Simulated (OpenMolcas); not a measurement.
# Excited-state calculation of NH

NH (imidogen), multiplicity 3, SMILES [NH], computed with MC-PDFT (tLSDA)/aug-cc-pVDZ (OpenMolcas 26.06).

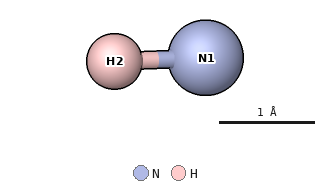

*The input geometry (ball-and-stick view, seen at a tilt; atoms are numbered from 1 in the order of the input).*

Bond lengths as drawn: H–N 1.04 Å.

Input file:
```
* HN MC-PDFT

&gateway
 coord=coord.xyz
 basis=aug-cc-pVDZ
 group=NoSym

&seward

&rasscf
 fileorb=$CurrDir/step2.RasOrb
 spin=3
 nactel=6 0 0
 inactive=1
 ras2=5
 ciroot=2 2 1
 orblisting=Nothing
 orbappear=Compact

&mcpdft
 ksdft=T:LSDA
```

File coord.xyz:
```
2

N      0.000000     0.000000     0.000000
H      0.000000     0.000000     1.036210
```

Machine: 1 thread of Intel Xeon (Granite Rapids), 64 GiB of memory available, shared host.

Command:
```bash
export MOLCAS_MEM=1860
pymolcas step5.input > step5.log
```

What the program printed:
```
--- Start Module: gateway ---

                                              &GATEWAY

                       available to each process: 1.9 GB of memory, 1 thread

++    Symmetry information:
      ---------------------

                    Character Table for C1

                             E
                    a        1  x, y, xy, Rz, z, xz, Ry, yz, Rx, I
--

++    Basis set information:
      ----------------------

      Basis set label: N.AUG-CC-PVDZ.........

      Electronic valence basis set:
      ------------------
      Associated Effective Charge   7.000000 au
      Associated Actual Charge      7.000000 au
      Nuclear Model: Point charge

      Shell  nPrim  nBasis  Cartesian Spherical Contaminant
         s      10       4        X
         p       5       3        X
         d       2       2                 X

      Basis set label: H.AUG-CC-PVDZ.........

      Electronic valence basis set:
      ------------------
      Associated Effective Charge   1.000000 au
      Associated Actual Charge      1.000000 au
      Nuclear Model: Point charge

      Shell  nPrim  nBasis  Cartesian Spherical Contaminant
         s       5       3        X
         p       2       2        X
--

++    Molecular structure info:
      -------------------------

                    ************************************************
                    **** Cartesian Coordinates / bohr, angstrom ****
                    ************************************************

     Center  Label                x              y              z                     x              y              z
        1      N1               0.000000       0.000000       0.000000              0.000000       0.000000       0.000000
        2      H2               0.000000       0.000000       1.958153              0.000000       0.000000       1.036210
--

            Nuclear Potential Energy              3.57479707 au

--- Stop Module: gateway /rc=_RC_ALL_IS_WELL_ ---

--- Start Module: seward ---

                                              &SEWARD

                       available to each process: 1.9 GB of memory, 1 thread

               SEWARD will generate:
                  Multipole Moment integrals up to order  2
                  Kinetic Energy integrals
                  Nuclear Attraction integrals (point charge)
                  One-Electron Hamiltonian integrals
                  Velocity integrals
                  Orbital angular momentum around (  0.0000   0.0000   0.1315 )
                  Velocity quadrupole around (  0.0000   0.0000   0.1315 )
                  Two-Electron Repulsion integrals

                   Integrals are discarded if absolute value <: 1.00E-14
                   Integral cutoff threshold is set to       <: 1.00E-16

            Nuclear Potential Energy              3.57479707 au

      Basis set specifications :
      Symmetry species         a
      Basis functions           32

--- Stop Module: seward /rc=_RC_ALL_IS_WELL_ ---

--- Start Module: rasscf ---

                                              &RASSCF

                       available to each process: 1.9 GB of memory, 1 thread

      Header of the ONEINT file:
      --------------------------

      OrdInt status: non-squared

      Cartesian coordinates in angstrom:
      -----------------------------------------------------
      No.  Label        X            Y            Z
      -----------------------------------------------------
       1   N1         0.00000000   0.00000000   0.00000000
       2   H2         0.00000000   0.00000000   1.03621000
      -----------------------------------------------------
      Nuclear repulsion energy =    3.57479707

++    Wave function specifications:
      -----------------------------

      Number of closed shell electrons           2
      Number of electrons in active shells       6
      Max number of holes in RAS1 space          0
      Max nr of electrons in RAS3 space          0
      Number of inactive orbitals                1
      Number of active orbitals                  5
      Number of secondary orbitals              26
      Spin quantum number                      1.0
      State symmetry                             1
--

++    Orbital specifications:
      -----------------------

      Symmetry species                           1
                                                 a
      Frozen orbitals                            0
      Inactive orbitals                          1
      Active orbitals                            5
      RAS1 orbitals                              0
      RAS2 orbitals                              5
      RAS3 orbitals                              0
      Secondary orbitals                        26
      Deleted orbitals                           0
      Number of basis functions                 32
--

++    CI expansion specifications:
      ----------------------------

      Number of CSFs                            45
      Number of determinants                    50
      Number of root(s) required                 2
      Root chosen for geometry opt.              2
      CI roots used                              1     2
      weights                                0.500 0.500
      highest root included in the CI            2
      max. size of the explicit Hamiltonian     45
--

++    Optimization specifications:
      ----------------------------

      RASSCF algorithm: Conventional
      Maximum number of macro iterations       200
      Maximum number of SX iterations          100
      Threshold for RASSCF energy            1.000E-08
      Threshold for max MO rotation          1.000E-01
      Threshold for max BLB element          1.000E-04
      Level shift parameter                  5.000E-01
      Make Quasi-Newton update
--

      The MO-coefficients are taken from the file:
      step2.RasOrb
      Title: RASSCF average (pseudo-natural) orbitals

      Total molecular charge    0.00

      ************************************************************************************************************************
      *                                            Wave function control section                                             *
      ************************************************************************************************************************

                                         RASSCF iterations: Energy and convergence statistics
                                         ----------------------------------------------------

          iter iter root      energy       change     param      element    value   shift minimum  type update hh:mm:ss
 Nr of preliminary CI iterations:   1
        1   1    3    0   -54.91339396    0.00E+00  -6.92E-06    3  20 1  2.27E-06   0.28   0.00    SX    NO    0:00:00
        2   1    2    0   -54.91339396   -2.57E-11   2.29E-06    3  20 1  7.92E-07   0.28   0.00    SX    NO    0:00:00
        3   1    2    0   -54.91339396   -4.50E-12   1.01E-06    4  10 1  3.73E-07   0.28   0.00    SX    NO    0:00:00
        4   1    2    0   -54.91339396   -9.52E-13   4.87E-07    4  10 1  1.94E-07   0.28   0.00    SX    NO    0:00:00
      Convergence after  4 iterations
        5   1    2    0   -54.91339396   -2.20E-13   4.87E-07    4  10 1  1.01E-07   0.28   0.00    SX    NO    0:00:00

      ************************************************************************************************************************
                                                      Wave function printout:
                       occupation of active orbitals, and spin coupling of open shells (u,d: Spin up or down)
      ************************************************************************************************************************

      Note: transformation to natural orbitals
      has been made, which may change the order of the CSFs.

      printout of CI-coefficients larger than  0.05 for root  1
      energy=     -54.987365
      conf/sym  11111     Coeff  Weight
             1  22uu0  -0.99203 0.98412
             9  u2duu  -0.05219 0.00272
            30  20uu2   0.07335 0.00538
            32  uduu2  -0.05620 0.00316

      printout of CI-coefficients larger than  0.05 for root  2
      energy=     -54.839423
      conf/sym  11111     Coeff  Weight
             3  2u2u0  -0.99418 0.98839
            11  ud2uu   0.06193 0.00383
            22  uu2du   0.05489 0.00301
            40  0u2u2   0.05212 0.00272

      Natural orbitals and occupation numbers for root  1
      sym 1:   1.996854   1.976501   1.000000   1.000000   0.026644

      Natural orbitals and occupation numbers for root  2
      sym 1:   1.986003   0.999088   1.999301   1.000000   0.015608

      ************************************************************************************************************************
      *                                                    Final results                                                     *
      ************************************************************************************************************************

++    Final optimization conditions:
      ------------------------------

      Average CI energy                             -54.91339396
      RASSCF energy for state  2                    -54.83942280
      Super-CI energy                                -0.00000000
      RASSCF energy change                           -0.00000000
      Max change in MO coefficients              -1.803E-06
      Max non-diagonal density matrix element     4.873E-07
      Maximum BLB matrix element                  1.006E-07
      (orbital pair   4,  10 in symmetry   1)
      Norm of electronic gradient            7.505E-02
--

      Final state energy(ies):
      ------------------------

::    RASSCF root number  1 Total energy:    -54.98736513
::    RASSCF root number  2 Total energy:    -54.83942280
      Von Neumann Entropy (Root   1) =  1.10212

      Mulliken population analysis for root number:  1
      -----------------------------------------------

++    Molecular charges:
      ------------------

      Mulliken charges per centre
      ---------------------------

                N1      H2
      Total    7.0787  0.9213

      N-E     -0.0787  0.0787

      Total electronic charge=    8.000000

      Total            charge=   -0.000000
--

      Expectation values of various properties for root number:  1
      -----------------------------------------------------------

++    Molecular properties:
      ---------------------

      Charge (e):
                      =   -0.0000
      Dipole Moment (debye):
      Origin of the operator (angstrom)=    0.0000    0.0000    0.0696
                   X= -3.2236E-13               Y= -1.6698E-13               Z=  1.6104E+00           Total=  1.6104E+00
      Quadrupole Moment (debye*angstrom):
      Origin of the operator (angstrom)=    0.0000    0.0000    0.0696
                  XX= -6.4629E+00              XY=  2.4801E-02              XZ= -4.5400E-13              YY= -6.2974E+00
                  YZ=  4.2645E-13              ZZ= -5.7075E+00
      In traceless form (debye*angstrom)
                  XX= -4.6044E-01              XY=  3.7202E-02              XZ= -6.8100E-13              YY= -2.1221E-01
                  YZ=  6.3968E-13              ZZ=  6.7265E-01
--

      Mulliken spin population analysis for root number:  1
      ---------------------------------------------------

++    Molecular charges:
      ------------------

      Mulliken spin population per centre
      ---------------------------

                N1      H2
      Total    2.0662 -0.0662

      Total electronic spin=    2.000000
--

      Von Neumann Entropy (Root   2) =  1.06541

      Mulliken population analysis for root number:  2
      -----------------------------------------------

++    Molecular charges:
      ------------------

      Mulliken charges per centre
      ---------------------------

                N1      H2
      Total    7.2261  0.7739

      N-E     -0.2261  0.2261

      Total electronic charge=    8.000000

      Total            charge=   -0.000000
--

      Expectation values of various properties for root number:  2
      -----------------------------------------------------------

++    Molecular properties:
      ---------------------

      Charge (e):
                      =   -0.0000
      Dipole Moment (debye):
      Origin of the operator (angstrom)=    0.0000    0.0000    0.0696
                   X= -2.3273E-13               Y= -2.9623E-14               Z=  1.1858E+00           Total=  1.1858E+00
      Quadrupole Moment (debye*angstrom):
      Origin of the operator (angstrom)=    0.0000    0.0000    0.0696
                  XX= -8.0660E+00              XY=  2.5786E-01              XZ= -3.2909E-13              YY= -6.3454E+00
                  YZ=  2.9709E-13              ZZ= -3.9306E+00
      In traceless form (debye*angstrom)
                  XX= -2.9280E+00              XY=  3.8679E-01              XZ= -4.9363E-13              YY= -3.4712E-01
                  YZ=  4.4563E-13              ZZ=  3.2751E+00
--

      Mulliken spin population analysis for root number:  2
      ---------------------------------------------------

++    Molecular charges:
      ------------------

      Mulliken spin population per centre
      ---------------------------

                N1      H2
      Total    1.7764  0.2236

      Total electronic spin=    2.000000
--

      Average orbitals are written to the RASORB file
      Natural orbitals for root   1 are written to the RASORB.1 file
      Natural orbitals for root   2 are written to the RASORB.2 file
      Spin density orbitals for root   1 are written to the SPDORB.1 file
      Spin density orbitals for root   2 are written to the SPDORB.2 file

--- Stop Module: rasscf /rc=_RC_ALL_IS_WELL_ ---

--- Start Module: mcpdft ---

                                              &MCPDFT

                       available to each process: 1.9 GB of memory, 1 thread

 ###############################################################################
 ###    WARNING: Deprecation warning: KSDF should be replaced                ###
 ###    with FUNC keyword                                                    ###
 ###############################################################################

++    Wave function specifications:
      -----------------------------

      Number of closed shell electrons           2
      Number of electrons in active shells       6
      Max number of holes in RAS1 space          0
      Max nr of electrons in RAS3 space          0
      Number of inactive orbitals                1
      Number of active orbitals                  5
      Number of secondary orbitals              26
      Spin quantum number                      1.0
      State symmetry                             1
      Number of CSFs                            45
      Number of RASSCF root(s) available         2
--

++    Orbital specifications:
      -----------------------

      Symmetry species                           1
                                                 a
      Frozen orbitals                            0
      Inactive orbitals                          1
      Active orbitals                            5
      RAS1 orbitals                              0
      RAS2 orbitals                              5
      RAS3 orbitals                              0
      Secondary orbitals                        26
      Deleted orbitals                           0
      Number of basis functions                 32
--

++    MCPDFT specifications:
      ----------------------

      Cholesky decomposition                     Off
      Type of calculation                        MC-PDFT
      On-Top Functional                          T:LSDA
      Exchange scaling factor                    1.00
      Correlation scaling factor                 1.00
      Wave function energy weight                0.00
--

      Numerical integration parameters
      --------------------------------
      Radial quadrature type:                         MHL
      Size of radial grid:                            75
      Lebedev angular grid:                           29
      Angular grid pruned with the crowding factor:  3.00E+00
                                 and fading factor:  6.00E+00
      Screening threshold for integral computation:   1.00E-11
      Radial quadrature accuracy:                     1.00E-25
      Maximum batch size:                             128
      AO values are stored on disk

++    DFT functional specifications:
      ------------------------------
      Using Libxc version: 6.2.2
      Please cite the following reference:
      S. Lehtola, C. Steigemann, M. J.T. Oliveira, and M. A.L. Marques.,  SoftwareX 7, 1–5 (2018) doi:10.1016/j.softx.2017.11.002

      * Slater exchange
        - P. A. M. Dirac.,  Math. Proc. Cambridge Philos. Soc. 26, 376 (1930) doi:10.1017/S0305004100016108
        - F. Bloch.,  Z. Phys. 57, 545 (1929) doi:10.1007/BF01340281
      * Vosko, Wilk & Nusair (VWN5_RPA)
--
   File JOBOLD not found -- use JOBIPH.
      The MO-coefficients are taken from the file:
      JOBIPH
 Reference MC-SCF energies taken from JOBIPH

++    MC-PDFT RESULTS, STATE 0001
      ---------------------------

      MCSCF reference energy                                              -54.98736513

      Integrated total density:                                                  8.000
      Integrated alpha density before functional transformation:                 5.000
      Integrated  beta density before functional transformation:                 3.000
      Integrated alpha density  after functional transformation:                 5.281
      Integrated  beta density  after functional transformation:                 2.719
      Integrated alpha tau     before functional transformation:                 0.000
      Integrated  beta tau     before functional transformation:                 0.000
      Integrated alpha tau      after functional transformation:                 0.000
      Integrated  beta tau      after functional transformation:                 0.000
      NOTE:
      Densities after transformation are intermediate quantities
      and should not be interpreted as real spin densities

      Exchange energy scaling factor                                          1.000000
      Correlation energy scaling factor                                       1.000000

      Integrated alpha exchange energy                                       -3.780529
      Integrated beta  exchange energy                                       -2.434350
      Integrated  correlation   energy                                       -0.644232

      Nuclear Repulsion energy                                              3.57479707
      CASSCF contribution energy                                          -48.03086271
      On-top energy                                                        -6.85911159

      Total MCPDFT energy for state   1                                   -54.88997430
--

++    MC-PDFT RESULTS, STATE 0002
      ---------------------------

      MCSCF reference energy                                              -54.83942280

      Integrated total density:                                                  8.000
      Integrated alpha density before functional transformation:                 5.000
      Integrated  beta density before functional transformation:                 3.000
      Integrated alpha density  after functional transformation:                 5.154
      Integrated  beta density  after functional transformation:                 2.846
      Integrated alpha tau     before functional transformation:                 0.000
      Integrated  beta tau     before functional transformation:                 0.000
      Integrated alpha tau      after functional transformation:                 0.000
      Integrated  beta tau      after functional transformation:                 0.000
      NOTE:
      Densities after transformation are intermediate quantities
      and should not be interpreted as real spin densities

      Exchange energy scaling factor                                          1.000000
      Correlation energy scaling factor                                       1.000000

      Integrated alpha exchange energy                                       -3.699179
      Integrated beta  exchange energy                                       -2.505669
      Integrated  correlation   energy                                       -0.644595

      Nuclear Repulsion energy                                              3.57479707
      CASSCF contribution energy                                          -47.91133373
      On-top energy                                                        -6.84944262

      Total MCPDFT energy for state   2                                   -54.76077635
--

::    MCPDFT root number  1 Total energy:    -54.88997430
::    MCPDFT root number  2 Total energy:    -54.76077635

--- Stop Module: mcpdft /rc=_RC_ALL_IS_WELL_ ---

.##################.
.# Happy landing! #.
.##################.

    Timing: Wall=1.24 User=0.94 System=0.29
```

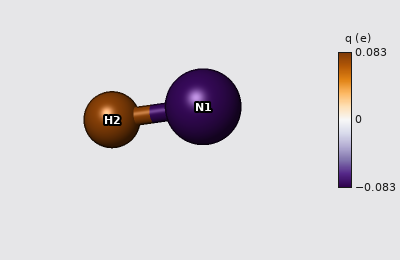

*Mulliken charges, as the colour of each atom (ball-and-stick view, seen at a tilt; atoms are numbered from 1 in the order of the input).*

By element: N −0.08 and H +0.08 e.

Results in brief:

- outcome: converged
- total energy: −54.889974 hartree
- basis functions: 32
- dipole moment: 1.61 debye
- wall time: 1.5 s
- peak memory: 0.37 GiB
